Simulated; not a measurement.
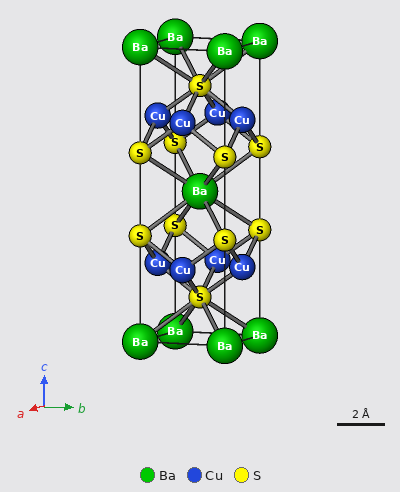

Figure 1. The structure as given in the input (ball-and-stick view of the cell 2 times as large as that of the calculation, set on its symmetry axes, seen slightly off an axis).

**BaCu₂S₂: single-point calculation**

BaCu₂S₂ (I4/mmm, 5 atoms in the cell), computed with DFT PBE, scalar-relativistic, plane waves, PAW, no spin polarisation.

The structure derives from a Materials Project entry. Figures and captions count atoms from 1; the log counts them from 0 in places.

Input file:
```yaml
crystal:
  lattice:
    - [-1.950964488, 1.950964488, 6.3250499463]
    - [1.950964488, -1.950964488, 6.3250499463]
    - [1.950964488, 1.950964488, -6.3250499463]
  atoms:
    - { symbol: Ba, position: [0.0, 0.0, 0.0] }
    - { symbol: Cu, position: [0.75, 0.25, 0.5] }
    - { symbol: Cu, position: [0.25, 0.75, 0.5] }
    - { symbol: S, position: [0.64101112, 0.64101112, 0.0] }
    - { symbol: S, position: [0.35898888, 0.35898888, 0.0] }
basis:
  ecutwfc: 420
  ecutrho_ratio: 4
kpoints:
  mp_grid: { grid: [10, 10, 10] }
hamiltonian:
  xc: pbe
scf:
  occupations: { method: gaussian, width: 0.05 }
output:
  forces: true
  stress: true
  eigenvalues: true
```

Run as:
```bash
dft run input.yaml --threads 8 --pin off --max-ram 15360MiB --backend cpu --events-out ev --progress --plain --runs-dir out
```

The program's output:
```
basis.fft_grid_basis auto: the FFT boxes are laid along the combinations [[1, 0, 1], [0, 1, 1], [0, 0, 1]] of the cell's own vectors, 3.902, 3.902 and 6.901 Å long. The dense box has 27×27×48 points. Along the cell's own vectors, as sized, it would have 48×48×48, 3.16 times as many. Of the 16 symmetry operations that the crystal satisfies within crystal.symmetry.tolerance (time reversal apart; of a slab, those that keep its plane) the dense box along the cell's own vectors carries 16, and the one as laid loses 12 of those. basis.fft_grid_basis: typed keeps the cell's own vectors: state it where this run's energies or levels are differenced outside the engine with another run's, or held beside a run that keeps those vectors.
Engine: dft, aarch64-unknown-linux-gnu
Pseudopotentials: kind: paw
Pseudopotential: Ba, paw, valence charge 10, recommended cutoff 420 eV (normal), Ba.paw
Pseudopotential: Cu, paw, valence charge 19, recommended cutoff 420 eV (normal), Cu.paw
Pseudopotential: S, paw, valence charge 6, recommended cutoff 420 eV (normal), S.paw
Functional definition: PBE
  parameter kappa = 0.804
  parameter beta = 0.06672455060314922
  exchange = pbe_x(kappa = kappa, mu = beta*pi^2/3)
  correlation = pbe_c(beta = beta)
Crystal: 5 atoms, lattice volume = 96.299 Å³
Basis set: ecut = 420 eV, 1913 PW (Γ), FFT grids on a1+a3, a2+a3, a3, exchange–correlation on 54×54×96 points (8 copies of the dense FFT grid, shifted against one another)
Bands: 36, of which v1, the nominal top of the filled ones, is band 30 counted from 1 (29 counted from 0)
Symmetry: 16 space group operations
Space group: I4/mmm (ITA 139), of the structure as read, at distance tolerance 4.6e-5 Å
k-points: 102 of 1000
Non-local potential: Ba, projectors of the file, l = 0: 3, l = 1: 2, l = 2: 2, l = 3: 2
Non-local potential: Cu, projectors of the file, l = 0: 3, l = 1: 2, l = 2: 3, l = 3: 1
Non-local potential: S, projectors of the file, l = 0: 2, l = 1: 2, l = 2: 2
PAW form: soft (Blöchl's): semilocal exchange-correlation on the pseudo side does not see the compensation charge
PAW one-centre angular grid: Ba, 194 points (default); XC on 64 Gauss nodes
PAW one-centre angular grid: Cu, 590 points (default); XC on 64 Gauss nodes
PAW one-centre angular grid: S, 110 points (default); XC on 64 Gauss nodes
Initial density: superposition of atomic densities (neutral atoms: chi_scale 0, normalization atom), corrected by the library's trained network
Initial wavefunctions: pseudopotential atomic-orbital guess
Functional: x = pbe(κ = 0.804, μ = 0.2195149727645171), c = pbe(β = 0.06672455060314922)
SCF iter   1: F=—  HF=-21008.690074 eV  |F-HF|=—  |Δ(HF+E_count)|=         —  Δρ=1.92e-3  dr2=5.37e-3  ethr=1.77e-3  ⟨swp⟩=8.6  Hψ=18214  notcnv=0
preconditioner: auto → Resta (q_TF=auto, 2.521 Å⁻¹)  ε∞=8.8  [insulator: Δε(μ)=0.546 eV  Ē_g=8.762 eV  σ=0.050 eV  W_gap=1.00  n_scr=32 (ndim 8)  ℏωp=24.5 eV  f_vac=0.000  D(μ)=0.00/eV (n_scr^D=0)  ε∞_Penn≈8.8]
SCF iter   2: F=—  HF=-21008.689197 eV  |F-HF|=—  |Δ(HF+E_count)|=   8.77e-4  Δρ=8.14e-4  dr2=9.41e-4  ethr=8.96e-6  ⟨swp⟩=2.7  Hψ=7663  notcnv=0  defer=8
SCF iter   3: F=—  HF=-21008.689401 eV  |F-HF|=—  |Δ(HF+E_count)|=   2.03e-4  Δρ=1.34e-3  dr2=1.16e-3  ethr=1.57e-6  ⟨swp⟩=2.0  Hψ=6516  notcnv=0  defer=2
automatic band count: iteration 3 solves 35 bands in place of 36: the levels show a gap, and the empty bands left out lie too high to hold charge; the band table lists the bands solved (type scf.n_extra_bands for more)
SCF iter   4: F=—  HF=-21008.689232 eV  |F-HF|=—  |Δ(HF+E_count)|=   1.69e-4  Δρ=3.74e-4  dr2=1.48e-4  ethr=1.57e-6  ⟨swp⟩=2.1  Hψ=5235  notcnv=0  defer=2
SCF iter   5: F=—  HF=-21008.689217 eV  |F-HF|=—  |Δ(HF+E_count)|=   1.49e-5  Δρ=1.68e-4  dr2=2.54e-5  ethr=2.47e-7  ⟨swp⟩=2.4  Hψ=6413  notcnv=0  defer=2
SCF iter   6: F=—  HF=-21008.689163 eV  |F-HF|=—  |Δ(HF+E_count)|=   5.35e-5  Δρ=2.82e-5  dr2=1.08e-6  ethr=4.23e-8  ⟨swp⟩=2.0  Hψ=5801  notcnv=0  defer=2
SCF iter   7: F=—  HF=-21008.689163 eV  |F-HF|=—  |Δ(HF+E_count)|=   2.52e-7  Δρ=1.52e-5  dr2=1.68e-7  ethr=1.79e-9  ⟨swp⟩=2.0  Hψ=6076  notcnv=0  defer=2
SCF iter   8: F=-21008.689164 eV  HF=-21008.689164 eV  |F-HF|=6.10e-9  |Δ(HF+E_count)|=   5.24e-8  Δρ=2.27e-6  dr2=1.03e-8  ethr=1.67e-10  ⟨swp⟩=8.0  Hψ=15952  notcnv=0
SCF 1 converged in 8 iterations: F = -21008.689164 eV  dr2 = 1.03e-8
  greatest PAW one-centre occupation: 1.000 electrons in one spin orbital (limit 2), on the Cu atom at site 2 (counted from 0), in its partial waves of l = 0
SCF converged after 8 iterations
Free energy (F): -21008.689164 eV
Harris-Foulkes:  -21008.689164 eV  (|F-HF|=6.10e-9)
Internal energy: -21008.689164 eV  (E = F + TS)
E sigma→0 (E₀):  -21008.689164 eV
Fermi energy:    11.303690 eV
--- Per-component energies (eV) ---
  E_band       = -890.481495
  E_kinetic    = 986.085727
  E_local      = -13323.388647  (includes V_loc(G=0)·N_el)
  E_nonlocal   = 910.517413
  E_hartree    = 6027.675487
  E_xc         = -542.043800
  E_vxc        = -542.673547  (∫ρ·V_xc dr)
  E_paw        = -9766.922455  (= ΣΔE_a)
  E_vpaw       = -976.383115  (= ΣTr[D̂ρ^β])
  E_aug_tail   = 0.000639  (compensation charges beyond the density's cutoff)
  E_ewald      = -5300.613527
  E_smearing   = -0.000000  (= −TS)
  E_closure    = -0.000000  (closes the sum)
  Σ components = -21008.689164   (vs F -21008.689164, Δ=0.00e0)
--- Forces (eV/Å), atoms counted from 1 ---
  atom   1  Ba     0.00000000     0.00000000     0.00000000
  atom   2  Cu     0.00000000     0.00000000     0.00000000
  atom   3  Cu     0.00000000     0.00000000     0.00000000
  atom   4  S      0.00000000    -0.00000000    -0.25513520
  atom   5  S      0.00000000    -0.00000000     0.25513520
  max |Σ_I F_I| component: 1.11e-16 eV/Å
--- Stress (GPa, compression-positive) ---
        0.846238       0.000000      -0.000000
        0.000000       0.846238      -0.000000
       -0.000000       0.000000       0.420209
  P = ⅓ Tr σ = 0.7042 GPa (7.042 kbar)
--- Band table (eV; the first three rows and the last of 102) ---
  k-point 0: bands = ["-100.8412", "-100.8381", "-58.2472", "-58.2469", "-58.2469", "-58.2432", "-58.2257", "-58.2257", "-16.8924", "-2.9396", "-2.7918", "-1.8004", "-1.8004", "-0.9108", "5.0704", "6.9253", "6.9253", "6.9478", "7.2666", "7.2666", "8.0185", "8.8503", "8.9676", "9.4066", "9.5161", "9.5161", "9.8293", "10.9821", "11.0391", "11.0391", "11.5635", "12.4264", "14.2587", "14.3723", "14.7132"]
  k-point 1: bands = ["-100.8410", "-100.8383", "-58.2472", "-58.2470", "-58.2447", "-58.2434", "-58.2280", "-58.2256", "-16.8779", "-2.8709", "-2.8471", "-1.8771", "-1.6974", "-1.0132", "5.2443", "6.6893", "6.9453", "6.9598", "6.9792", "7.3210", "8.0814", "8.8641", "8.9606", "9.3390", "9.3671", "9.3824", "9.8922", "10.6604", "10.6688", "10.9423", "12.2490", "13.0439", "14.4656", "14.7043", "14.7368"]
  k-point 2: bands = ["-100.8406", "-100.8386", "-58.2477", "-58.2465", "-58.2439", "-58.2390", "-58.2338", "-58.2251", "-16.8403", "-2.9768", "-2.5923", "-2.0703", "-1.5229", "-1.2639", "5.4151", "6.2890", "6.4445", "7.0053", "7.0385", "7.4003", "8.2221", "8.8219", "8.9065", "9.0688", "9.1825", "9.1888", "9.9394", "10.2773", "10.3685", "10.7398", "13.3983", "13.4776", "14.6910", "14.9507", "15.2644"]
  k-point 101: bands = ["-100.8412", "-100.8381", "-58.2471", "-58.2469", "-58.2469", "-58.2432", "-58.2257", "-58.2257", "-16.8920", "-3.4018", "-2.0362", "-1.8005", "-1.8005", "-1.2316", "6.0338", "6.0924", "6.7955", "6.7955", "7.4083", "7.4083", "8.0195", "8.8782", "9.2563", "9.3745", "9.4082", "9.6222", "9.6222", "9.8293", "10.9552", "10.9552", "11.7410", "13.0529", "14.3222", "15.0976", "15.4117"]
```

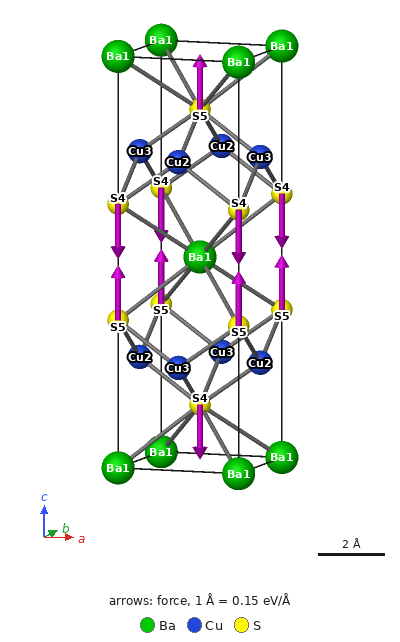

Figure 2. Forces on the atoms as pink arrows (ball-and-stick view of the cell 2 times as large as that of the calculation, set on its symmetry axes, seen slightly off an axis; atoms are numbered from 1 in the order of the input). The largest act on S4, S5 (0.26 eV/Å). The geometry is not a stationary point of this energy.

Summary:

- outcome: converged
- space group (tolerance 0.01 Å): I4/mmm (139)
- electrons treated: 60
- free energy: −21008.6892 eV
- Fermi energy: 11.304 eV
- gap on the k-point mesh: 0.52 eV
- pressure: 0.70 GPa
- largest force (length of the vector): 0.255 eV/Å
- hardware: 8 threads of Arm Neoverse V1, 24 GiB of memory available, shared host
- wall time: 3.5 s (CPU time 26 s)
- peak memory: 0.67 GiB
